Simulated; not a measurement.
# ZrAl₈Ga₂₃N₃₂: single-point calculation (part 1 of 2)

ZrAl₈Ga₂₃N₃₂ (defect cell, 64 atoms in the cell), computed with DFT PBE, scalar-relativistic, plane waves, PAW, spin-polarised.

The structure derives from a Materials Project entry.

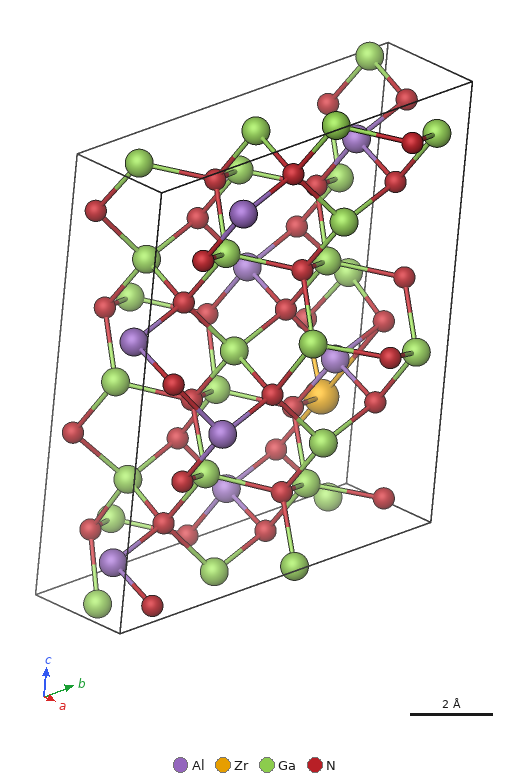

Figure 1. The structure (ball-and-stick view of the cell of the calculation, seen slightly off an axis). An atom can appear more than once, as a periodic image.

## Input file
```yaml
crystal:
  lattice:
    - [5.141872, -3.167078, 5.483653]
    - [5.149307, -3.167078, -5.483653]
    - [10.29118, 6.334155, -1.0e-06]
  atoms:
    - { symbol: Al, position: [0.2100305786, 0.540526232, 0.1227715763] }
    - { symbol: Al, position: [0.7083469963, 0.0407367516, 0.1249726272] }
    - { symbol: Al, position: [0.9587006479, 0.2913941419, 0.3750799438] }
    - { symbol: Al, position: [0.4650806404, 0.7875702091, 0.3768862837] }
    - { symbol: Al, position: [0.7068241343, 0.0408442182, 0.6254570012] }
    - { symbol: Al, position: [0.2088498674, 0.5406893114, 0.6254458944] }
    - { symbol: Al, position: [0.4587860497, 0.7909037486, 0.8748326595] }
    - { symbol: Al, position: [0.958300829, 0.2917240977, 0.8745339533] }
    - { symbol: Zr, position: [0.1752005819, 0.838038561, 0.2531592], spin: -0.14 }
    - { symbol: Ga, position: [0.668252054, 0.3318048773, 0.2495386308] }
    - { symbol: Ga, position: [0.9127271413, 0.5778434606, 0.5033663349] }
    - { symbol: Ga, position: [0.4141806075, 0.0779417706, 0.4997937084] }
    - { symbol: Ga, position: [0.6669476317, 0.3314136356, 0.7491881096] }
    - { symbol: Ga, position: [0.1672162565, 0.8313787165, 0.7504045757] }
    - { symbol: Ga, position: [0.4210061755, 0.0860147306, 0.9945338615] }
    - { symbol: Ga, position: [0.9184509161, 0.5841742894, 0.9980337215] }
    - { symbol: Ga, position: [0.5459036295, 0.7059343929, 0.1224055999] }
    - { symbol: Ga, position: [0.0361914848, 0.2164151682, 0.1213254582] }
    - { symbol: Ga, position: [0.291551558, 0.4511240994, 0.3774840195] }
    - { symbol: Ga, position: [0.7853510165, 0.9612216319, 0.3767927959] }
    - { symbol: Ga, position: [0.0384417379, 0.2095407895, 0.6256510924] }
    - { symbol: Ga, position: [0.5398483639, 0.7073599773, 0.6262319906] }
    - { symbol: Ga, position: [0.7892345477, 0.9597922926, 0.8739750426] }
    - { symbol: Ga, position: [0.2905640886, 0.4591214665, 0.8733746058] }
    - { symbol: Ga, position: [0.3360661795, 0.1725417256, 0.2480275341] }
    - { symbol: Ga, position: [0.8332304898, 0.6661809588, 0.2495213104] }
    - { symbol: Ga, position: [0.0787947336, 0.917183918, 0.5059709855] }
    - { symbol: Ga, position: [0.5825708091, 0.4142570424, 0.5000355439] }
    - { symbol: Ga, position: [0.8324905626, 0.6659317654, 0.7506823869] }
    - { symbol: Ga, position: [0.3324775048, 0.1664595753, 0.7484476366] }
    - { symbol: Ga, position: [0.584417417, 0.4164901015, 0.99882134] }
    - { symbol: Ga, position: [0.0829142725, 0.9187632118, 0.9968842138] }
    - { symbol: "N", position: [0.0757152486, 0.7329925851, 0.1509752319] }
    - { symbol: "N", position: [0.5773729959, 0.2345149358, 0.1540361983] }
    - { symbol: "N", position: [0.8250327892, 0.4839363165, 0.4045164019] }
    - { symbol: "N", position: [0.3216994666, 0.9792376659, 0.4013722719] }
    - { symbol: "N", position: [0.5747573012, 0.233215161, 0.6548407346] }
    - { symbol: "N", position: [0.0753343681, 0.7320416315, 0.6567838401] }
    - { symbol: "N", position: [0.3258438788, 0.9843043212, 0.9035951634] }
    - { symbol: "N", position: [0.8259378133, 0.4840040323, 0.9048295359] }
    - { symbol: "N", position: [0.4430293824, 0.6157439187, 0.0287356687] }
    - { symbol: "N", position: [0.9407717813, 0.1166162346, 0.0285324676] }
    - { symbol: "N", position: [0.1912852607, 0.3679479319, 0.278828989] }
    - { symbol: "N", position: [0.6946552893, 0.867063038, 0.278984991] }
    - { symbol: "N", position: [0.939751398, 0.1181713338, 0.5298955187] }
    - { symbol: "N", position: [0.4426228774, 0.613991354, 0.5308438692] }
    - { symbol: "N", position: [0.6915078421, 0.8660384485, 0.7789125788] }
    - { symbol: "N", position: [0.1916349001, 0.3652899826, 0.778932904] }
    - { symbol: "N", position: [0.2412927073, 0.0914283824, 0.146167535] }
    - { symbol: "N", position: [0.741170969, 0.5703761205, 0.154197682] }
    - { symbol: "N", position: [0.9759448332, 0.8207469616, 0.416258736] }
    - { symbol: "N", position: [0.4888791182, 0.3156245818, 0.4058995937] }
    - { symbol: "N", position: [0.7362622826, 0.570390408, 0.6571420153] }
    - { symbol: "N", position: [0.2360043569, 0.071211559, 0.6541431322] }
    - { symbol: "N", position: [0.489360721, 0.3243768707, 0.9030422973] }
    - { symbol: "N", position: [0.9866692908, 0.8237838883, 0.90394291] }
    - { symbol: "N", position: [0.3823674167, 0.6856466512, 0.2865577846] }
    - { symbol: "N", position: [0.8675969272, 0.1991262349, 0.2830237274] }
    - { symbol: "N", position: [0.1163074636, 0.4495619823, 0.5331765185] }
    - { symbol: "N", position: [0.6125610269, 0.9484652865, 0.5345231962] }
    - { symbol: "N", position: [0.8655667404, 0.199667042, 0.7834203119] }
    - { symbol: "N", position: [0.3661504351, 0.6994432311, 0.7834700511] }
    - { symbol: "N", position: [0.6152650629, 0.9487014588, 0.0335150635] }
    - { symbol: "N", position: [0.1169580262, 0.4528321539, 0.0303332132] }
magnetization:
  spin_polarized: true
basis:
  ecutwfc: 420
  fft_grid_basis: typed
kpoints:
  mp_grid: { grid: [2, 2, 1] }
hamiltonian:
  xc: pbe
  pseudopotentials: { kind: paw }
scf:
  occupations: { method: gaussian, width: 0.05 }
  n_extra_bands: 23
output:
  forces: true
  stress: false
  eigenvalues: true
  bader: false
  write_density: false
  volumetric_format: npy
  populations: true
  band_densities:
    - { e_range: [-0.25, 0.25] }
    - { e_range: [-1.2, 0.0] }
    - { e_range: [0.0, 1.2] }
  dos:
    e_range: [-30, 8]
    de: 0.02
    method: { smearing: { sigma: 0.03, scheme: gaussian } }
    projected: { site_lists: { Al: [Al], Ga: [Ga], "N": ["N"], Zr: [Zr] } }
checkpoint:
  read: start.run
  write: ck
  compress: false
  write_wavefunctions: false
  write_every: 100000
```

Launched with:
```bash
dft run input.yaml --threads 8 --pin off --max-ram 16384MiB --backend cpu --events-out ev --progress --plain --runs-dir out
```

## Output
```
Warning: the band count 271 (scf.n_extra_bands) hosts the net moment |M| = 0.1400 μB (N_el = 495) but caps the reachable moment at 2·n_bands − N_el = 47.0000 μB, below the 312 bands that the automatic rule leaves for it — a moment growing past the seed, or the majority channel's smearing tail, pins there with fewer empty majority states than that count leaves; raise or omit scf.n_extra_bands unless the cap is intended
Warning: checkpoint.read: spin seed differs: saved b6e6494bf7a6…, current b80316e42a62…; the loaded state replaces the seed-built initial guess (but the starting_ns of a DFT+U solve that opens without the state's occupation matrices), so the run may converge into the producing seed's basin, or, where the symmetry group that follows from this deck's starting moments and starting_ns does not hold the saved magnetisation, lose that magnetisation at its first build. Where atoms have moved since the state was saved, this difference can also decide whether moments are moved with them. A self-consistent run of this deck without the state starts from its starting moments and, under a DFT+U term, its starting_ns
scf.n_extra_bands = 23 over 248 filled bands (N_el = 495.0): the run solves 271 bands
Engine: dft, aarch64-unknown-linux-gnu
Pseudopotentials: kind: paw
Pseudopotential: Al, paw, valence charge 3, recommended cutoff 420 eV (normal), Al.paw
Pseudopotential: Zr, paw, valence charge 12, recommended cutoff 420 eV (normal), Zr.paw
Pseudopotential: Ga, paw, valence charge 13, recommended cutoff 420 eV (normal), Ga.paw
Pseudopotential: N, paw, valence charge 5, recommended cutoff 420 eV (normal), N.paw
Functional definition: PBE
  parameter kappa = 0.804
  parameter beta = 0.06672455060314922
  exchange = pbe_x(kappa = kappa, mu = beta*pi^2/3)
  correlation = pbe_c(beta = beta)
Crystal: 64 atoms, lattice volume = 714.914 Å³
Basis set: ecut = 420 eV, 14013 PW (Γ), exchange–correlation on 120×120×162 points (8 copies of the dense FFT grid, shifted against one another)
Bands: 271, of which v1, the nominal top of the filled ones, is band 248 counted from 1 (247 counted from 0)
Symmetry: 1 space group operations
Space group: P1 (ITA 1), of the structure as read, at distance tolerance 8.9e-5 Å
Magnetic group: BNS 1.1 (UNI 1), of the structure as read, at distance tolerance 8.9e-5 Å
k-points: 4
Non-local potential: Al, projectors of the file, l = 0: 2, l = 1: 2, l = 2: 1
Non-local potential: Zr, projectors of the file, l = 0: 3, l = 1: 2, l = 2: 2, l = 3: 2
Non-local potential: Ga, projectors of the file, l = 0: 2, l = 1: 2, l = 2: 3, l = 3: 1
Non-local potential: N, projectors of the file, l = 0: 2, l = 1: 2, l = 2: 1
PAW form: soft (Blöchl's): semilocal exchange-correlation on the pseudo side does not see the compensation charge
PAW one-centre angular grid: Al, 110 points (default); XC on 64 Gauss nodes
PAW one-centre angular grid: Zr, 590 points (default); XC on 64 Gauss nodes
PAW one-centre angular grid: Ga, 590 points (default); XC on 64 Gauss nodes
PAW one-centre angular grid: N, 110 points (default); XC on 64 Gauss nodes
Initial density: read from a saved state, or passed on in memory by an earlier SCF of this step, an earlier step, the calling program or the single point that the run made first
Stability of the state it starts from, as read at its close in the collinear treatment: not read negative (Ritz values of 1 − χ₀K, real part plus size of imaginary part, from 1.1 to 1.2, by its mixing steps under no symmetry); its run was given moments
Starting moments: Σ|m| = 0.14 μB on 1 of 64 sites; this step starts from the density that it was given
Initial wavefunctions: pseudopotential atomic-orbital guess
Functional: x = pbe(κ = 0.804, μ = 0.2195149727645171), c = pbe(β = 0.06672455060314922)
iter 1 solved again at ethr=7.64e-9 eV; its pass at ethr=3.10e-3 eV (dr2=3.78e-5 eV) is discarded
SCF iter   1: F=—  HF=-107823.899570 eV  |F-HF|=—  |Δ(HF+E_count)|=         —  Δρ=8.99e-7 (↑7.58e-7 ↓8.99e-7)  dr2=3.97e-8  dr2_m=3.33e-10  M=-0.500 μB ∫|m|=0.556 μB  β_m=0.30  ethr=7.64e-9  ⟨swp⟩=3.8  Hψ=16224  notcnv=0
preconditioner: auto → Resta (q_TF=auto, 2.566 Å⁻¹)  ε∞=5.5  [insulator: Δε(μ)=0.055 eV  Ē_g=14.496 eV  σ=0.050 eV  W_gap=0.56  n_scr=198 (ndim 8)  ℏωp=30.8 eV  f_vac=0.000  D(μ)=6.53/eV (n_scr^D=32)  ε∞_Penn≈5.5]
spin=Collinear: Resta preconditioning applied to the charge; magnetization (m = ρ↑ − ρ↓) channel mixes plain (no charge-response kernel on spin).
SCF iter   2: F=-107823.899570 eV  HF=-107823.899570 eV  |F-HF|=1.56e-8  |Δ(HF+E_count)|=   1.62e-8  Δρ=5.86e-7 (↑4.08e-7 ↓5.86e-7)  dr2=1.96e-8  dr2_m=2.53e-10  M=-0.500 μB ∫|m|=0.556 μB  ethr=8.02e-12  ⟨swp⟩=6.2  Hψ=7359  notcnv=0
SCF 1 converged in 2 iterations: F = -107823.899570 eV  dr2 = 1.96e-8
  greatest PAW one-centre occupation: 0.996 electrons in one spin orbital (limit 2), on the Zr atom at site 8 (counted from 0), in its partial waves of l = 0
NSCF: frozen V_eff on 4 k-points
SCF converged after 2 iterations
Magnetization: -0.5000 μB (247.2500 up, 247.7500 down)
Absolute magnetization: 0.5536 μB (∫|ρ↑−ρ↓|, with the PAW one-centre terms)
Spin contamination: 0.0011 ħ² per cell (⟨S²⟩ above its minimum at these occupations)
Per-site moments (μB) at R_I (Å): [(-0.0009267786756891758, 0.7762040950920553), (-0.0002467147914206532, 0.7783344962375076), (-0.00010801139369674901, 0.77922623027656), (-0.0007098591243637109, 0.7766199450968774), (-8.49563947745875e-5, 0.7763451840487947), (-0.00012297607160660686, 0.7782900692821418), (-9.981207111566221e-5, 0.7786035663076823), (-6.0004839572899094e-5, 0.7777812763062307), (-0.13613680928612612, 0.8458591342894525), (-0.0003451433906053499, 0.7979260537165929), (-0.0012492578125468756, 0.7920891122038525), (-0.0005414355814886033, 0.7955880114441438), (-0.0001425101084104796, 0.7941663516675159), (-7.291921277042878e-5, 0.7971677724140697), (-0.0005965435448189642, 0.7913796601056691), (-0.00014518544034411692, 0.7966456780005896), (-0.0005847906354533399, 0.7926178359187886), (-0.003772390014131191, 0.7948041169765507), (-0.0031029829724923868, 0.793733879019355), (-0.00080676450902408, 0.7972575169854399), (-0.00022256720028927994, 0.7986771371694744), (-0.00013834167111847744, 0.7966725118972472), (-0.000399075767211125, 0.7968634222059655), (-7.120241215071487e-5, 0.7984917033590649), (-0.0009331543919141415, 0.7976289762063581), (-0.0028507194122218715, 0.8034706508666505), (-0.003621481141903073, 0.797796064990302), (-0.000100275128797775, 0.8019777619035494), (-0.00015003216991025728, 0.8019377833186313), (-0.00022835252942645607, 0.802910143419443), (-0.00021006409679490977, 0.8015061617447923), (-0.0005934017673179248, 0.8004640532255085), (0.0005965316372259048, 0.7783089678664407), (-0.0004807337395313205, 0.7783344962375076), (1.948315052890116e-5, 0.77922623027656), (1.5625532042576296e-5, 0.7856300963072623), (-0.0002470618829955312, 0.7763451840487947), (-0.002291201504500456, 0.7782900692821418), (-0.0008377994568488789, 0.7796811780578521), (-0.0004392752311664404, 0.7777812763062307), (-0.0006370408605129013, 0.782725612485687), (-0.0019069845152301858, 0.7835834588865136), (-0.0021926476973170204, 0.7843641107967185), (0.0002469410257445631, 0.7797262974085479), (-0.0021172014257648973, 0.7833160232811515), (-0.0004854023131363749, 0.7788376295972056), (-0.00033618847130380253, 0.7830170870864291), (-0.00010093938527220874, 0.7828244412116), (0.002401568703265503, 0.7966855027601132), (-0.0025337300504324786, 0.7926178359187886), (0.0015260609678675208, 0.7981165972834195), (-0.0017798025105123022, 0.793733879019355), (-0.0009162893397732844, 0.7920891122038525), (-0.0005844914635074965, 0.7971299540976208), (-0.0003336237126331575, 0.7913796601056691), (-0.0011188770870071705, 0.7967615268021176), (0.0006758634382704563, 0.7766199450968774), (-0.0010609845721351644, 0.780012244808387), (-0.00046493028982615923, 0.7815482538038997), (-0.0014738122483077688, 0.782215873555492), (-0.0008326539013979894, 0.7790247484758344), (-0.00033087514665793407, 0.7786035663076823), (-0.00023337454271770886, 0.7811764761910411), (-0.0007661771779293169, 0.7762040950920553)]
Free energy (F): -107823.899570 eV
Harris-Foulkes:  -107823.899570 eV  (|F-HF|=1.56e-8)
Internal energy: -107823.891407 eV  (E = F + TS)
E sigma→0 (E₀):  -107823.895489 eV
Entropy (-TS):   -0.008162 eV (-0.128 meV/atom)
Fermi energy:    13.015051 eV
--- Per-component energies (eV) ---
  E_band       = -104.978751
  E_kinetic    = 7445.629259
  E_local      = -51624.180863  (includes V_loc(G=0)·N_el)
  E_nonlocal   = 11482.386260
  E_hartree    = 23580.984966
  E_xc         = -4007.497372
  E_vxc        = -4227.750357  (∫ρ·V_xc dr)
  E_paw        = -56609.886183  (= ΣΔE_a)
  E_vpaw       = -10343.027134  (= ΣTr[D̂ρ^β])
  E_aug_tail   = 0.000999  (compensation charges beyond the density's cutoff)
  E_ewald      = -38091.328474
  E_smearing   = -0.008162  (= −TS)
  E_closure    = -0.000000  (closes the sum)
  Σ components = -107823.899570   (vs F -107823.899570, Δ=0.00e0)
--- Forces (eV/Å), atoms counted from 1 ---
  atom   1  Al    -0.01313014     0.00485467     0.00645912
  atom   2  Al     0.00383853    -0.00007166     0.00298249
  atom   3  Al    -0.00188173    -0.00607285     0.00123227
  atom   4  Al     0.00753215    -0.00143469     0.00215418
  atom   5  Al    -0.00388487    -0.00098045    -0.00197411
  atom   6  Al    -0.00121951    -0.00404988     0.00108322
  atom   7  Al    -0.00105428     0.00224597    -0.00236692
  atom   8  Al    -0.00318013     0.00085642     0.00340358
  atom   9  Zr    -0.01944288     0.01803087     0.04080090
  atom  10  Ga     0.00170321    -0.00025591    -0.00223782
  atom  11  Ga    -0.00414087    -0.00658508     0.00137822
  atom  12  Ga     0.00095445    -0.00213690     0.00598036
  atom  13  Ga    -0.00287481     0.00167288     0.00048339
  atom  14  Ga     0.00206845     0.00358151    -0.00100304
  atom  15  Ga    -0.00184765     0.00083157     0.00105157
  atom  16  Ga    -0.00388555    -0.00035527    -0.00037933
  atom  17  Ga     0.00265196    -0.00625438     0.00571617
  atom  18  Ga     0.00044712     0.00202129     0.00511527
  atom  19  Ga    -0.00590810     0.00415467     0.00188050
  atom  20  Ga     0.00191763    -0.00048402     0.00565891
  atom  21  Ga    -0.00160842     0.00448477    -0.00135105
  atom  22  Ga     0.00017357    -0.00440841    -0.00044022
  atom  23  Ga     0.00226995    -0.00242731     0.00356819
  atom  24  Ga     0.00015032     0.00290493     0.00100911
  atom  25  Ga    -0.00081055    -0.00741887     0.00575952
  atom  26  Ga     0.00228696     0.00269427     0.00778629
  atom  27  Ga    -0.00554301     0.00391260     0.00302168
  atom  28  Ga    -0.00213242     0.00157703     0.00086897
  atom  29  Ga    -0.00339072     0.00240967    -0.00078371
  atom  30  Ga    -0.00153585    -0.00282597     0.00191846
  atom  31  Ga    -0.00145817    -0.00142454    -0.00267207
  atom  32  Ga     0.00575927     0.00109020     0.00314804
  atom  33  N      0.03082309    -0.00115098     0.00085210
  atom  34  N      0.00161472     0.00289835    -0.00485108
  atom  35  N      0.00644444     0.00250054    -0.00261869
  atom  36  N     -0.00130104     0.00534731     0.00247525
  atom  37  N      0.00233133    -0.00060313    -0.00110148
  atom  38  N      0.00275905    -0.00217029     0.00196847
  atom  39  N     -0.00041915    -0.00438450    -0.00030771
  atom  40  N      0.00279027    -0.00389923     0.00140520
  atom  41  N      0.00001302     0.00142627     0.00004504
  atom  42  N     -0.00470285     0.00081639    -0.00177840
  atom  43  N      0.00486038     0.00212704    -0.00418113
  atom  44  N     -0.00679274     0.00212148     0.00252670
  atom  45  N      0.00679634    -0.00177107    -0.00544711
  atom  46  N     -0.00047728    -0.00339731    -0.00422674
  atom  47  N      0.00152180     0.00031567     0.00289917
  atom  48  N      0.00062710     0.00176374    -0.00061432
  atom  49  N      0.01174299    -0.00818378    -0.02203069
  atom  50  N     -0.00328574    -0.00043412    -0.00043226
  atom  51  N      0.00932589    -0.00140453    -0.01611515
  atom  52  N     -0.00007164    -0.00025424    -0.00313132
  atom  53  N      0.00440666     0.00015004    -0.00093179
  atom  54  N     -0.00235509    -0.00208232    -0.00322710
  atom  55  N      0.00072960    -0.00193850     0.00215397
  atom  56  N     -0.00774166     0.00154376    -0.00542718
  atom  57  N     -0.01779833     0.00215794    -0.01810881
```

Run time: the run behind this (64 atoms in its input, 2 SCF iterations) took 99 s on 8 threads of Arm Neoverse V2, with a peak memory of 8.3 GiB. The machine was shared, and the program was a development build.
